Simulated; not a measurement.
**SiS2 (layers cut from the bulk crystal): band gap by G0W0 on PBE**

Aim: the quasiparticle gap of SiS2 (layers cut from the bulk crystal), starting from PBE.

Method: PBE, then G0W0 on it, plane waves, PAW.

## (1) The structure

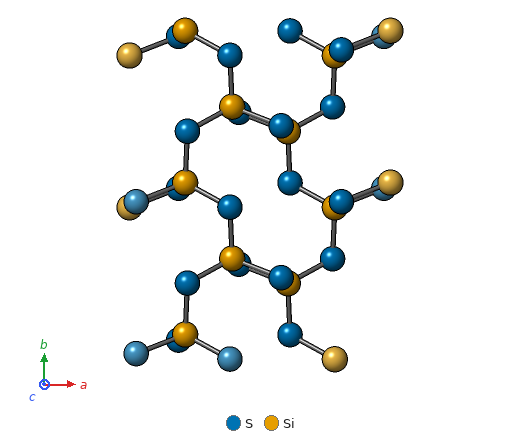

The cell as given, from above (sulfur blue, silicon orange). 1×2×1 cells are drawn. Some periodic images of atoms are drawn too.

The cell holds 12 atoms: 8 S and 4 Si. Cell: a = 7.947 Å, b = 5.880 Å, c = 33.200 Å, α = 90.0°, β = 90.0°, γ = 90.0°. It derives from SiS2. Vacuum lies along c.

The start is a generated structure, not a measured one. At the settings of the band run the largest force is still 0.09 eV/Å. The Coulomb interaction is cut off across the vacuum.

## (2) Relaxation

The structure is relaxed first.

This step: DFT, PBE-D3(BJ), plane waves, PAW; PAW set soft_1.

Input file input.yaml:

```yaml
crystal:
  lattice:
    - [7.94685621, 0.0, 0.0]
    - [0.0, 5.8795711752, 0.0]
    - [0.0, 0.0, 33.2]
  atoms:
    - { symbol: S, position: [0.64643501, 0.01583565, 0.4545304978] }
    - { symbol: S, position: [0.85356499, 0.51583565, 0.4545304978] }
    - { symbol: S, position: [0.10322235, 0.98007174, 0.4584499137] }
    - { symbol: S, position: [0.39677765, 0.48007174, 0.4584499137] }
    - { symbol: Si, position: [0.86453094, 0.85404008, 0.4781171884] }
    - { symbol: Si, position: [0.63546906, 0.35404008, 0.4781171884] }
    - { symbol: Si, position: [0.36453094, 0.51722014, 0.5218828116] }
    - { symbol: Si, position: [0.13546906, 0.01722014, 0.5218828116] }
    - { symbol: S, position: [0.89677765, 0.89118848, 0.5415500863] }
    - { symbol: S, position: [0.60322235, 0.39118848, 0.5415500863] }
    - { symbol: S, position: [0.14643501, 0.35542457, 0.5454695022] }
    - { symbol: S, position: [0.35356499, 0.85542457, 0.5454695022] }
  periodic: [true, true, false]
kpoints:
  mp_grid: { grid: [2, 4, 1] }
hamiltonian:
  xc: pbe
  dispersion: d3bj
  pseudopotentials: { kind: paw, paw: { folder: soft_1 } }
scf:
  occupations: { method: fermi_dirac, width: 0.02 }
relax:
  f_tol: 0.01
  max_steps: 100
  cell: {}
```

Started as:

```console
$ dft run input.yaml --threads 4 --pin off --max-ram 17510MiB --backend cpu --events-out ev --progress --plain --runs-dir out
```

Numbers of over 12 decimals in the logs are rounded to 6 here.

Output:

```text
Engine: dft, aarch64-unknown-linux-gnu
Pseudopotentials: kind: paw
Pseudopotential: S, paw, valence charge 6, recommended cutoff 420 eV (normal), soft_1/S.paw
Pseudopotential: Si, paw, valence charge 4, recommended cutoff 420 eV (normal), soft_1/Si.paw
Functional definition: PBE
  parameter kappa = 0.804
  parameter beta = 0.066725
  exchange = pbe_x(kappa = kappa, mu = beta*pi^2/3)
  correlation = pbe_c(beta = beta)
Crystal: 12 atoms, lattice volume = 1551.240 Å³
Basis set: ecut = 420 eV, 30347 PW (Γ), exchange–correlation on 108×80×450 points (8 copies of the dense FFT grid, shifted against one another)
Bands: 44, of which v1, the nominal top of the filled ones, is band 32 counted from 1 (31 counted from 0)
Symmetry: 4 space group operations
Space group: P21/c (ITA 14), of the structure as read, at distance tolerance 1.2e-4 Å
k-points: 6 of 8
Non-local potential: S, projectors of the file, l = 0: 2, l = 1: 2, l = 2: 1
Non-local potential: Si, projectors of the file, l = 0: 2, l = 1: 2, l = 2: 1
PAW form: soft (Blöchl's): semilocal exchange-correlation on the pseudo side does not see the compensation charge
PAW one-centre angular grid: S, 110 points (default); XC on 64 Gauss nodes
PAW one-centre angular grid: Si, 110 points (default); XC on 64 Gauss nodes
Initial density: superposition of atomic densities (neutral atoms: chi_scale 0, normalization atom)
Initial wavefunctions: pseudopotential atomic-orbital guess
Functional: x = pbe(κ = 0.804, μ = 0.219515), c = pbe(β = 0.066725)
SCF iter   1: F=—  HF=-9771.661090 eV  |F-HF|=—  |Δ(HF+E_count)|=         —  Δρ=1.89e-2  dr2=6.08e0  ethr=3.10e-3  ⟨swp⟩=17.7  Hψ=2421  notcnv=0
preconditioner: auto → Resta (q_TF=auto, 1.604 Å⁻¹)  ε∞=1.5  [insulator: Δε(μ)=3.876 eV  Ē_g=10.424 eV  σ=0.020 eV  W_gap=1.00  n_scr=114 (ndim 8)  ℏωp=7.5 eV  f_vac=0.778  D(μ)=0.00/eV (n_scr^D=0)  ε∞_Penn≈1.5  vacuum switching on, ρ_ref=7.9e-3 e/Å³]
SCF iter   2: F=—  HF=-9769.917735 eV  |F-HF|=—  |Δ(HF+E_count)|=    1.74e0  Δρ=7.90e-3  dr2=6.23e-1  ethr=3.10e-3  ⟨swp⟩=3.0  Hψ=549  notcnv=0  defer=45
SCF iter   3: F=—  HF=-9769.851088 eV  |F-HF|=—  |Δ(HF+E_count)|=   6.66e-2  Δρ=2.42e-3  dr2=8.57e-2  ethr=9.73e-4  ⟨swp⟩=3.5  Hψ=479  notcnv=0  defer=45
SCF iter   4: F=—  HF=-9769.850372 eV  |F-HF|=—  |Δ(HF+E_count)|=   7.16e-4  Δρ=8.05e-4  dr2=2.86e-2  ethr=1.34e-4  ⟨swp⟩=4.2  Hψ=569  notcnv=0  defer=45
SCF iter   5: F=—  HF=-9769.843820 eV  |F-HF|=—  |Δ(HF+E_count)|=   6.55e-3  Δρ=1.29e-4  dr2=2.82e-4  ethr=4.47e-5  ⟨swp⟩=3.0  Hψ=407  notcnv=0  defer=45
SCF iter   6: F=—  HF=-9769.843933 eV  |F-HF|=—  |Δ(HF+E_count)|=   1.14e-4  Δρ=5.97e-5  dr2=3.78e-5  ethr=4.41e-7  ⟨swp⟩=4.0  Hψ=736  notcnv=0  defer=45
SCF iter   7: F=—  HF=-9769.844038 eV  |F-HF|=—  |Δ(HF+E_count)|=   1.05e-4  Δρ=1.50e-5  dr2=5.27e-6  ethr=5.90e-8  ⟨swp⟩=2.7  Hψ=489  notcnv=0  defer=45
SCF iter   8: F=—  HF=-9769.844039 eV  |F-HF|=—  |Δ(HF+E_count)|=   6.81e-7  Δρ=4.19e-6  dr2=4.91e-7  ethr=8.23e-9  ⟨swp⟩=3.2  Hψ=498  notcnv=0  defer=45
SCF iter   9: F=-9769.844039 eV  HF=-9769.844039 eV  |F-HF|=1.94e-8  |Δ(HF+E_count)|=   8.10e-9  Δρ=1.31e-6  dr2=2.04e-8  ethr=1.56e-10  ⟨swp⟩=7.0  Hψ=1348  notcnv=0
SCF 1 converged in 9 iterations: F = -9769.844039 eV  dr2 = 2.04e-8
  greatest PAW one-centre occupation: 0.864 electrons in one spin orbital (limit 2), on the S atom at site 9 (counted from 0), in its partial waves of l = 0
relax step   1: F+E_penalty+E_count = -9769.84403900 eV  Δ(F+E_penalty+E_count) = +0.000e0 eV  max|allowed force component| = 2.541e-1 eV/Å  Δτ_max = 0.0000 Å  P = +0.276 N/m  Ω = 1551.240 Å³  fix = [c, alpha, beta]  reactions: c +0.000 N/m; alpha -0.000 N/m/rad  (9 SCF iters, dr2 threshold 1.00e-7 eV, accepted)
[...]
relax step   2: F+E_penalty+E_count = -9769.87445787 eV  Δ(F+E_penalty+E_count) = -3.042e-2 eV  max|allowed force component| = 5.737e-2 eV/Å  Δτ_max = 0.0406 Å  P = +0.037 N/m  Ω = 1529.874 Å³  energy of the carried Pulay correction = +2.294e-4 eV  fix = [c, alpha, beta]  reactions: c -0.000 N/m; alpha -0.000 N/m/rad  (6 SCF iters, dr2 threshold 1.20e-6 eV, accepted)
[...]
relax step   3: F+E_penalty+E_count = -9769.88211832 eV  Δ(F+E_penalty+E_count) = -7.660e-3 eV  max|allowed force component| = 2.387e-2 eV/Å  Δτ_max = 0.0354 Å  P = -0.132 N/m  Ω = 1519.233 Å³  energy of the carried Pulay correction = +3.449e-4 eV  fix = [c, alpha, beta]  reactions: c -0.000 N/m; alpha +0.000 N/m/rad  (6 SCF iters, dr2 threshold 2.06e-7 eV, accepted)
[...]
relax step   4: F+E_penalty+E_count = -9769.88679533 eV  Δ(F+E_penalty+E_count) = -4.677e-3 eV  max|allowed force component| = 5.576e-2 eV/Å  Δτ_max = 0.0324 Å  P = +0.002 N/m  Ω = 1504.149 Å³  energy of the carried Pulay correction = +5.099e-4 eV  fix = [c, alpha, beta]  reactions: c +0.000 N/m; alpha -0.000 N/m/rad  (7 SCF iters, dr2 threshold 7.91e-8 eV, accepted)
[...]
relax step   5: F+E_penalty+E_count = -9769.88952608 eV  Δ(F+E_penalty+E_count) = -2.731e-3 eV  max|allowed force component| = 2.316e-2 eV/Å  Δτ_max = 0.0245 Å  P = -0.005 N/m  Ω = 1496.151 Å³  energy of the carried Pulay correction = +5.981e-4 eV  fix = [c, alpha, beta]  reactions: c -0.000 N/m; alpha +0.000 N/m/rad  (6 SCF iters, dr2 threshold 1.94e-7 eV, accepted)
[...]
relax step   6: F+E_penalty+E_count = -9769.88968175 eV  Δ(F+E_penalty+E_count) = -1.557e-4 eV  max|allowed force component| = 1.919e-3 eV/Å  Δτ_max = 0.0042 Å  P = -0.004 N/m  Ω = 1494.650 Å³  energy of the carried Pulay correction = +6.147e-4 eV  fix = [c, alpha, beta]  reactions: c -0.000 N/m; alpha -0.000 N/m/rad  (5 SCF iters, dr2 threshold 3.35e-8 eV, accepted)
[...]
relax step   7: F+E_penalty+E_count = -9769.88913113 eV  Δ(F+E_penalty+E_count) = +5.506e-4 eV  max|allowed force component| = 1.877e-3 eV/Å  Δτ_max = 0.0000 Å  P = -0.005 N/m  Ω = 1494.650 Å³  fix = [c, alpha, beta]  reactions: c -0.000 N/m; alpha -0.000 N/m/rad  stress off target by 9.91e-3 N/m on what of the cell is left free  SCF on the basis re-selected at this cell (its energy is not comparable with the rows above)  (6 SCF iters)
basis re-selected at this cell: Δ(F+E_penalty+E_count) = +5.506e-4 eV, ΔP = -0.000 N/m vs the last step (what re-selecting the basis moved, of the pressure what is left beyond the Pulay correction that the steps carried, after the strain that the cell walked since its last selection, with what the two solves' SCF thresholds leave and, on support functions, any second-order correction that the steps lacked; it is no m [...]
SCF converged after 6 iterations
Free energy (F): -9769.889131 eV
Harris-Foulkes:  -9769.889131 eV  (|F-HF|=7.28e-11)
Internal energy: -9769.889131 eV  (E = F + TS)
E sigma→0 (E₀):  -9769.889131 eV
Fermi energy:    -4.841401 eV
--- Per-component energies (eV) ---
  E_band       = -745.826980
  E_kinetic    = 1016.289063
  E_local      = -56101.024191  (includes V_loc(G=0)·N_el)
  E_nonlocal   = 363.282553
  E_hartree    = 27456.397731
  E_xc         = -937.799653
  E_vxc        = -853.240842  (∫ρ·V_xc dr)
  E_paw        = -6914.490742  (= ΣΔE_a)
  E_vpaw       = -83.929229  (= ΣTr[D̂ρ^β])
  E_aug_tail   = 0.000137  (compensation charges beyond the density's cutoff)
  E_ewald      = 25349.780138
  E_disp       = -2.324166  (pairwise vdW)
  E_smearing   = -0.000000  (= −TS)
  E_closure    = 0.000000  (closes the sum)
  Σ components = -9769.889131   (vs F -9769.889131, Δ=0.00e0)
--- Forces (eV/Å), atoms counted from 1 ---
  atom   1  S     -0.00075149     0.00069839    -0.00104452
  atom   2  S      0.00075149     0.00069839    -0.00104452
  atom   3  S     -0.00150623    -0.00051539    -0.00032286
  atom   4  S      0.00150623    -0.00051539    -0.00032286
  atom   5  Si     0.00187684    -0.00006116    -0.00054037
  atom   6  Si    -0.00187684    -0.00006116    -0.00054037
  atom   7  Si     0.00187684     0.00006116     0.00054037
  atom   8  Si    -0.00187684     0.00006116     0.00054037
  atom   9  S      0.00150623     0.00051539     0.00032286
  atom  10  S     -0.00150623     0.00051539     0.00032286
  atom  11  S     -0.00075149    -0.00069839     0.00104452
  atom  12  S      0.00075149    -0.00069839     0.00104452
  max |Σ_I F_I| component: 2.17e-19 eV/Å
--- 2D stress c σ (N/m, compression-positive) ---
       -0.009912       0.000000      -0.000000
        0.000000       0.000541       0.000000
       -0.000000       0.000000      -0.000000
  P = ½ c Tr σ = -0.0047 N/m
--- Relaxed structure (6 steps of the walk, 6 accepted, 1 SCFs on fresh bases) ---
  F+E_penalty+E_count = -9769.88913113 eV   max|allowed force component| = 1.877e-3 eV/Å   (the final SCF, on the basis selected at the relaxed cell)
  cell:  # Å, volume = 1494.6501 Å³
    - [7.683286, 0, 0]
    - [0, 5.859417, 0]
    - [0, 0, 33.2]
  atoms:
    - { symbol: S, position: [0.638113, 0.011158, 0.452513] }
    - { symbol: S, position: [0.861887, 0.511158, 0.452513] }
    - { symbol: S, position: [0.111728, 0.986868, 0.458952] }
    - { symbol: S, position: [0.388272, 0.486868, 0.458952] }
    - { symbol: Si, position: [0.864251, 0.850275, 0.477013] }
    - { symbol: Si, position: [0.635749, 0.350275, 0.477013] }
    - { symbol: Si, position: [0.364251, 0.520985, 0.522987] }
    - { symbol: Si, position: [0.135749, 0.020985, 0.522987] }
    - { symbol: S, position: [0.888272, 0.884392, 0.541048] }
    - { symbol: S, position: [0.611728, 0.384392, 0.541048] }
    - { symbol: S, position: [0.138113, 0.360102, 0.547487] }
    - { symbol: S, position: [0.361887, 0.860102, 0.547487] }
```

Elapsed: 52 s, on 4 threads of Arm Neoverse V1, shared host; peak memory 2.1 GiB.

The steps of the relaxation:

```csv
step,energy less that of the first step (eV),largest force component (eV/Å),volume (Å³)
1,0.0000,0.2541,1551.24
2,-0.0304,0.0574,1529.87
3,-0.0381,0.0239,1519.23
4,-0.0428,0.0558,1504.15
5,-0.0455,0.0232,1496.15
6,-0.0456,0.0019,1494.65
7*,-0.0451,0.0019,1494.65
```

Relaxation steps marked * repeat the geometry before them on a plane-wave basis chosen anew for their cell, so energy and pressure can jump there.

The run keeps the 4 symmetry operations that it works with, so distortions that break them were not tested.

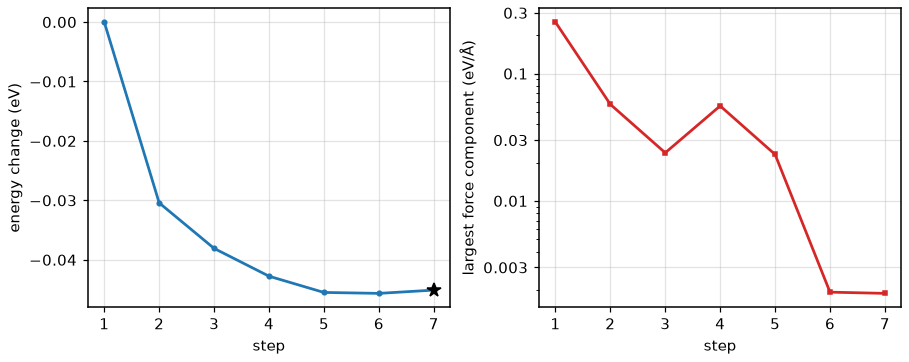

Energy and largest force along the relaxation. Stars mark steps on a basis chosen anew.

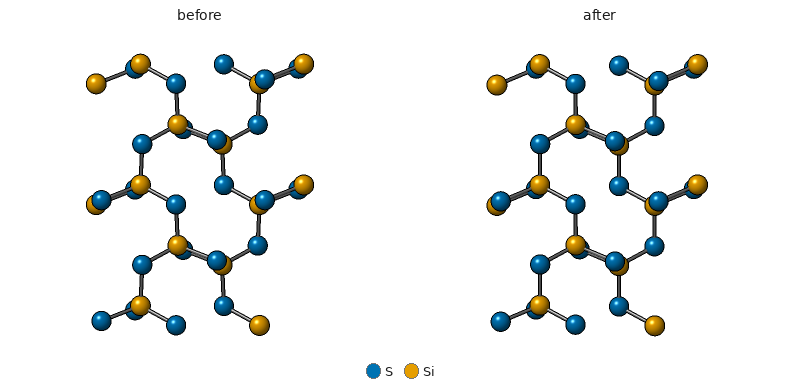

The structure before and after the relaxation, drawn at the same scale.

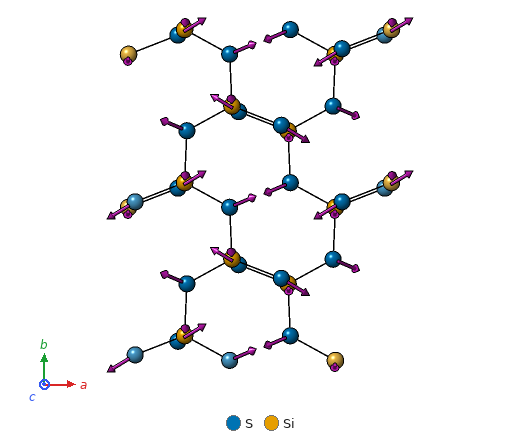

Displacements in the relaxation, exaggerated, measured against the changing cell; the longest in the cell stands for 0.10 Å. 1×2×1 cells are drawn. Some periodic images of atoms are drawn too.

```
cell as run  before  after  change
      a (Å)   7.947  7.683  -3.3 %
      b (Å)   5.880  5.859  -0.3 %
```

The atoms that moved most (Å, along periodic axes as changes of fractional coordinates times the final cell, across vacuum about the mean position):

```csv
atom,dx,dy,dz,length
S12,0.064,0.027,0.067,0.097
S11,-0.064,0.027,0.067,0.097
S1,-0.064,-0.027,-0.067,0.097
S2,0.064,-0.027,-0.067,0.097
S3,0.065,0.040,0.017,0.078
S9,-0.065,-0.040,-0.017,0.078
S4,-0.065,0.040,0.017,0.078
S10,0.065,-0.040,-0.017,0.078
```

[end of part 1 of 3]

[Paths, hosts, dates, memory and timing lines, banners, echoed tables and standing remarks are left out of the program output.]

[Logs are printed without paths, hosts, clocks, repeated set-up lines and the standing remarks that a program may print on its own settings, such as how far it seeks lower states.]

[Runs of the session that timed out or met a known fault of the program may be left out.]

[Cells called generated may have been cut or substituted from an entry of the Crystallography Open Database or the Materials Project.]

[Hosts, paths, dates, database ids (printed as entryN), source tags and the programs' standing remarks are cut or masked in the printed files.]
